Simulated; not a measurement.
Run report: Os, field-gradient calculation

Os (P6₃/mmc, 2 atoms in the cell), computed with DFT, PBE, plane waves, PAW, no spin polarisation.

The structure derives from an entry of the Crystallography Open Database. Figures and captions count atoms from 1; the log counts them from 0 in places.

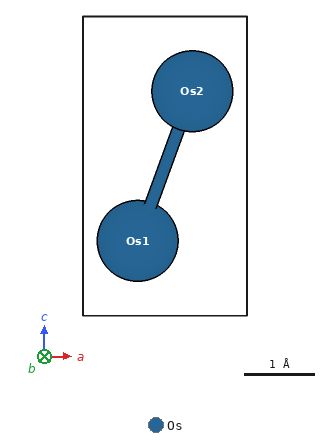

**Figure 1.** The structure as given in the input (ball-and-stick view of the cell of the calculation, along the b axis; atoms are numbered from 1 in the order of the input). Near neighbours in the crystal (not all of them lie inside the picture): Os has 12 Os at 2.68 to 2.73 Å.

**Input file**
```yaml
crystal:
  lattice:
    - [2.7341, 0.0, 0.0]
    - [-1.36705, 2.3678000565, 0.0]
    - [0.0, 0.0, 4.3197]
  atoms:
    - { symbol: Os, position: [0.3333333333, 0.6666666667, 0.25] }
    - { symbol: Os, position: [0.6666666667, 0.3333333333, 0.75] }
kpoints:
  mp_grid: { grid: [14, 14, 8] }
scf:
  occupations: { method: fermi_dirac, width: 0.05 }
  mixing: { preconditioner: resta }
hamiltonian:
  xc: pbe
  pseudopotentials: { kind: paw }
output:
  forces: true
  stress: true
  populations: true
  efg: { quadrupole_moments_barn: { Os: 0.856 }, contact_densities: true }
  write_density: true
  write_potential: true
  elf: true
  volumetric_format: npy
```

Run as:
```bash
dft run input.yaml --threads 1 --pin off --max-ram 3072MiB --backend cpu --events-out ev --progress --plain --runs-dir out
```

**The program's output**
```
Os: output.efg is read without spin–orbit coupling, which moves field gradients at and beside such atoms by some per cent and up to a factor of two; PAW files take it under magnetization.noncollinear and magnetization.spin_orbit
Engine: dft, aarch64-unknown-linux-gnu
Pseudopotentials: kind: paw
Pseudopotential: Os, paw, valence charge 16, recommended cutoff 420 eV (normal), Os.paw
Functional definition: PBE
  parameter kappa = 0.804
  parameter beta = 0.06672455060314922
  exchange = pbe_x(kappa = kappa, mu = beta*pi^2/3)
  correlation = pbe_c(beta = beta)
Crystal: 2 atoms, lattice volume = 27.965 Å³
Basis set: ecut = 420 eV, 537 PW (Γ), exchange–correlation on 40×40×60 points (8 copies of the dense FFT grid, shifted against one another)
Bands: 20, of which v1, the nominal top of the filled ones, is band 16 counted from 1 (15 counted from 0)
Symmetry: 24 space group operations
Space group: P63/mmc (ITA 194), of the structure as read, at distance tolerance 3.0e-5 Å
k-points: 120 of 1568
Non-local potential: Os, projectors of the file, l = 0: 3, l = 1: 2, l = 2: 2, l = 3: 1
PAW form: soft (Blöchl's): semilocal exchange-correlation on the pseudo side does not see the compensation charge
PAW one-centre angular grid: Os, 590 points (default); XC on 64 Gauss nodes
Initial density: superposition of atomic densities (neutral atoms: chi_scale 0, normalization atom), corrected by the library's trained network
Initial wavefunctions: pseudopotential atomic-orbital guess
Functional: x = pbe(κ = 0.804, μ = 0.2195149727645171), c = pbe(β = 0.06672455060314922)
SCF iter   1: F=—  HF=-22769.075971 eV  |F-HF|=—  |Δ(HF+E_count)|=         —  Δρ=9.38e-3  dr2=9.00e-3  ethr=1.77e-3  ⟨swp⟩=4.9  Hψ=9459  notcnv=0
preconditioner: resta → none: no Penn estimate of ε∞ (the spectrum reads as a metal's), so the residual is mixed unfiltered; type scf.mixing.eps_inf to filter at a value of your own  [metal: Δε(μ)=0.013 eV  Ē_g=6.874 eV  σ=0.050 eV  W_gap=0.06  ℏωp=28.1 eV]
SCF iter   2: F=—  HF=-22769.078837 eV  |F-HF|=—  |Δ(HF+E_count)|=   2.87e-3  Δρ=4.40e-3  dr2=1.13e-3  ethr=2.81e-5  ⟨swp⟩=2.1  Hψ=4263  notcnv=0
SCF iter   3: F=—  HF=-22769.080203 eV  |F-HF|=—  |Δ(HF+E_count)|=   1.37e-3  Δρ=1.47e-3  dr2=1.36e-4  ethr=3.54e-6  ⟨swp⟩=2.0  Hψ=3193  notcnv=0
SCF iter   4: F=—  HF=-22769.080373 eV  |F-HF|=—  |Δ(HF+E_count)|=   1.70e-4  Δρ=4.84e-5  dr2=2.98e-7  ethr=4.26e-7  ⟨swp⟩=2.0  Hψ=3309  notcnv=0
SCF iter   5: F=—  HF=-22769.080393 eV  |F-HF|=—  |Δ(HF+E_count)|=   1.96e-5  Δρ=1.34e-5  dr2=1.26e-8  ethr=9.32e-10  ⟨swp⟩=2.8  Hψ=4231  notcnv=0
SCF iter   6: F=-22769.080393 eV  HF=-22769.080393 eV  |F-HF|=1.46e-11  |Δ(HF+E_count)|=   8.60e-9  Δρ=7.99e-7  dr2=5.46e-11  ethr=3.93e-11  ⟨swp⟩=5.3  Hψ=12443  notcnv=0
SCF 1 converged in 6 iterations: F = -22769.080393 eV  dr2 = 5.46e-11
  greatest PAW one-centre occupation: 1.000 electrons in one spin orbital (limit 2), on the Os atom at site 1 (counted from 0), in its partial waves of l = 0
```

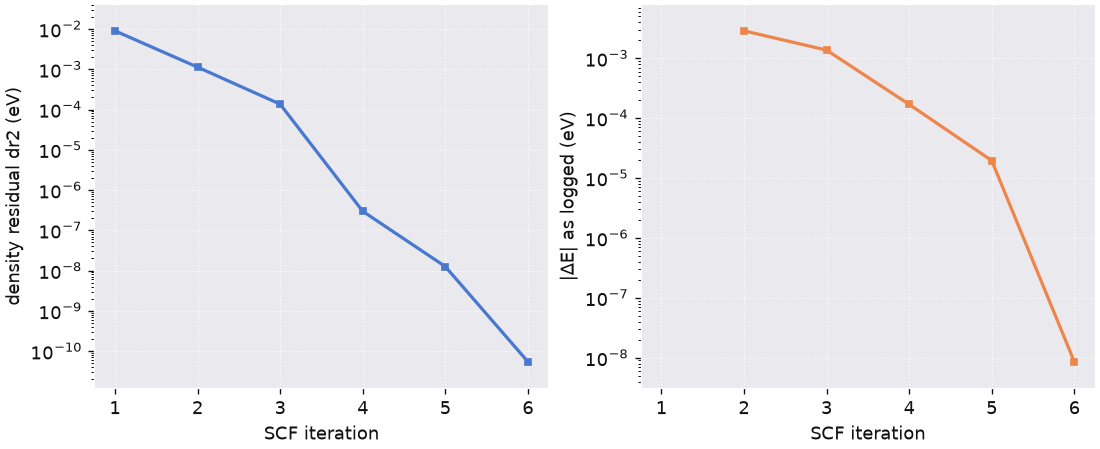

**Figure 2.** Convergence of the self-consistent field: density residual dr2 and size of the energy change against the SCF iteration. The residual falls at every step.

```
SCF converged after 6 iterations
Free energy (F): -22769.080393 eV
Harris-Foulkes:  -22769.080393 eV  (|F-HF|=1.46e-11)
Internal energy: -22769.067194 eV  (E = F + TS)
E sigma→0 (E₀):  -22769.073793 eV
Entropy (-TS):   -0.013199 eV (-6.599 meV/atom)
Fermi energy:    26.059534 eV
--- Per-component energies (eV) ---
  E_band       = -129.370730
  E_kinetic    = 1124.911825
  E_local      = -1565.353685  (includes V_loc(G=0)·N_el)
  E_nonlocal   = -3.717945
  E_hartree    = 651.455988
  E_xc         = -534.094970
  E_vxc        = -569.051216  (∫ρ·V_xc dr)
  E_paw        = -18023.687955  (= ΣΔE_a)
  E_vpaw       = -419.071745  (= ΣTr[D̂ρ^β])
  E_aug_tail   = -0.000169  (compensation charges beyond the density's cutoff)
  E_ewald      = -4418.580283
  E_smearing   = -0.013199  (= −TS)
  E_closure    = 0.000000  (closes the sum)
  Σ components = -22769.080393   (vs F -22769.080393, Δ=0.00e0)
--- Forces (eV/Å), atoms counted from 1 ---
  atom   1  Os     0.00000000    -0.00000000     0.00000000
  atom   2  Os    -0.00000000     0.00000000     0.00000000
  max |Σ_I F_I| component: 1.85e-17 eV/Å
--- Stress (GPa, compression-positive) ---
        8.983067       0.000000       0.000000
        0.000000       8.983067      -0.000000
        0.000000      -0.000000       8.305680
  P = ⅓ Tr σ = 8.7573 GPa (87.573 kbar)
--- PAW observables at the nuclei: V_zz in 10²¹ V/m², potentials from the cell's mean, atoms counted from 1 ---
  atom   1  Os V_zz =    -5.641205   η = 0.0000   by run symmetry: allowed   C_q = -116.7616 MHz
            electrostatic potential = -15470.067232 V   contact ρ = 10311557.002299 e/Å³
  atom   2  Os V_zz =    -5.641205   η = 0.0000   by run symmetry: allowed   C_q = -116.7616 MHz
            electrostatic potential = -15470.067232 V   contact ρ = 10311557.002299 e/Å³
--- Band table (eV; the first three rows and the last of 120) ---
  k-point 0: bands = ["-60.5737", "-60.4569", "-20.5959", "-19.6547", "-19.6547", "-19.4761", "-19.4761", "-19.4233", "15.0747", "18.2218", "22.9690", "22.9690", "23.2259", "23.8139", "23.8139", "24.4667", "24.4667", "26.0430", "27.7268", "27.7268"]
  k-point 1: bands = ["-60.5693", "-60.4614", "-20.5538", "-19.6480", "-19.6480", "-19.4830", "-19.4830", "-19.4708", "15.2708", "18.2475", "22.8522", "22.8522", "23.1122", "23.6864", "23.6864", "24.7584", "24.7584", "25.4198", "27.7519", "27.7519"]
  k-point 2: bands = ["-60.5567", "-60.4741", "-20.4328", "-19.6288", "-19.6288", "-19.6045", "-19.5025", "-19.5025", "15.8302", "18.2678", "22.6904", "22.6904", "22.8225", "23.3806", "23.3806", "24.1217", "25.4200", "25.4200", "27.7254", "27.7254"]
  k-point 119: bands = ["-60.4504", "-60.4504", "-20.3650", "-20.3650", "-20.0691", "-20.0691", "-19.6322", "-19.6322", "20.0370", "20.0370", "21.1674", "21.1674", "22.5752", "22.5752", "24.6994", "24.6994", "27.7310", "27.7310", "33.9127", "33.9127"]
--- Löwdin populations: 2 sites ---
  site symbol       q [e]
     0     Os     15.8139
     1     Os     15.8139
  spilling = 0.011631 (of n_electrons = 32.000000)
```

**File populations.tsv**
```
# site	symbol	l	j	q
# orbitals = lowdin
# n_electrons = 32.000000
# spilling = 0.011631
0	Os	0_5S	-	1.985117
0	Os	0_6S	-	0.940920
0	Os	1_5P	-	5.995828
0	Os	2_5D	-	6.892036
1	Os	0_5S	-	1.985117
1	Os	0_6S	-	0.940920
1	Os	1_5P	-	5.995828
1	Os	2_5D	-	6.892036
```

**File rho_z.tsv**
```
# z_ang	rho[e/angstrom^3]
# format = dft-planar-average/11
# lattice	2.734100000	0.000000000	0.000000000
# lattice	-1.367050000	2.367800056	0.000000000
# lattice	0.000000000	0.000000000	4.319700000
# sites	2
# site	76	0.000000000	1.578533371	1.079925000
# site	76	1.367050000	0.789266685	3.239775000
0.000000	4.189501e-1
0.143990	4.499296e-1
0.287980	5.633211e-1
0.431970	8.018175e-1
0.575960	1.158814e0
0.719950	1.546783e0
0.863940	1.849364e0
1.007930	2.002687e0
1.151920	2.002687e0
1.295910	1.849364e0
1.439900	1.546783e0
1.583890	1.158814e0
1.727880	8.018175e-1
1.871870	5.633211e-1
2.015860	4.499296e-1
2.159850	4.189501e-1
2.303840	4.499296e-1
2.447830	5.633211e-1
2.591820	8.018175e-1
2.735810	1.158814e0
2.879800	1.546783e0
3.023790	1.849364e0
3.167780	2.002687e0
3.311770	2.002687e0
3.455760	1.849364e0
3.599750	1.546783e0
3.743740	1.158814e0
3.887730	8.018175e-1
4.031720	5.633211e-1
4.175710	4.499296e-1
```

**File v_z.tsv**
```
# z_ang	v_es[eV]	v_tot[eV]
# format = dft-planar-average/11
# xc	pbe
# density_cutoff_ev	1680
# datasets	Os=:simpson_from_first_knot:soft
# lattice	2.734100000	0.000000000	0.000000000
# lattice	-1.367050000	2.367800056	0.000000000
# lattice	0.000000000	0.000000000	4.319700000
# sites	2
# site	76	0.000000000	1.578533371	1.079925000
# site	76	1.367050000	0.789266685	3.239775000
0.000000	2.298979e1	1.116422e1
0.143990	2.199794e1	9.977291e0
0.287980	1.926286e1	6.628775e0
0.431970	1.547942e1	1.826173e0
0.575960	1.150234e1	-3.404159e0
0.719950	7.997921e0	-8.085276e0
0.863940	5.399894e0	-1.153460e1
1.007930	4.008020e0	-1.334940e1
1.151920	4.008020e0	-1.334940e1
1.295910	5.399894e0	-1.153460e1
1.439900	7.997921e0	-8.085276e0
1.583890	1.150234e1	-3.404159e0
1.727880	1.547942e1	1.826173e0
1.871870	1.926286e1	6.628775e0
2.015860	2.199794e1	9.977291e0
2.159850	2.298979e1	1.116422e1
2.303840	2.199794e1	9.977291e0
2.447830	1.926286e1	6.628775e0
2.591820	1.547942e1	1.826173e0
2.735810	1.150234e1	-3.404159e0
2.879800	7.997921e0	-8.085276e0
3.023790	5.399894e0	-1.153460e1
3.167780	4.008020e0	-1.334940e1
3.311770	4.008020e0	-1.334940e1
3.455760	5.399894e0	-1.153460e1
3.599750	7.997921e0	-8.085276e0
3.743740	1.150234e1	-3.404159e0
3.887730	1.547942e1	1.826173e0
4.031720	1.926286e1	6.628775e0
4.175710	2.199794e1	9.977291e0
```

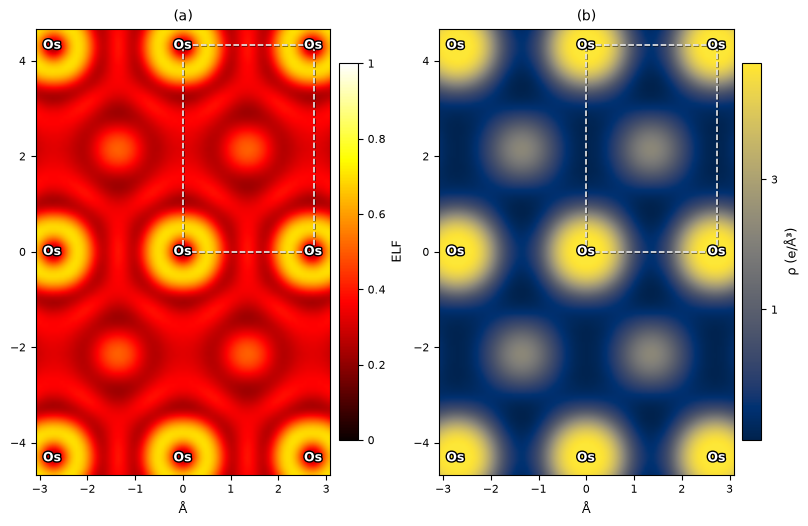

**Figure 3.** (a) ELF; (b) valence charge density (pseudo) on the (010) plane of the conventional cell. Os–Os (2.73 Å): ρ at the midpoint is about 0.45 e/Å³; the ELF is about 0.40 at the midpoint, as expected for nearly free electrons, as in a simple metal. Away from the nuclei the density in this plane falls to 0.33 e/Å³ at its lowest. The strong features right at Os lie inside the PAW spheres (semicore, d or f shells) and say nothing about bonding. Core electrons are frozen (PAW), so the fields are smoothed inside the atomic spheres.

**Summary**

| quantity | value |
| --- | --- |
| outcome | converged |
| space group (tolerance 0.01 Å) | P6₃/mmc (194) |
| electrons treated | 32 |
| free energy | −22769.0804 eV |
| Fermi energy | 26.060 eV |
| pressure | 8.76 GPa |
| field gradient V_zz (10²¹ V/m²) | Os −5.64, Os −5.64 |
| largest force (length of the vector) | under 0.001 eV/Å |
| hardware | 1 thread of Arm Neoverse N1, 54 GiB of memory available, shared host |
| wall time | 10 s |
| peak memory | 0.38 GiB |

Settings chosen away from the usual ones: scf.mixing.preconditioner = "resta". Warnings of the run: the field gradients leave out spin–orbit coupling. Spin–orbit coupling is left out, which matters for Os. The cell is under a pressure of 8.8 GPa at this level, so it is not at its equilibrium volume.
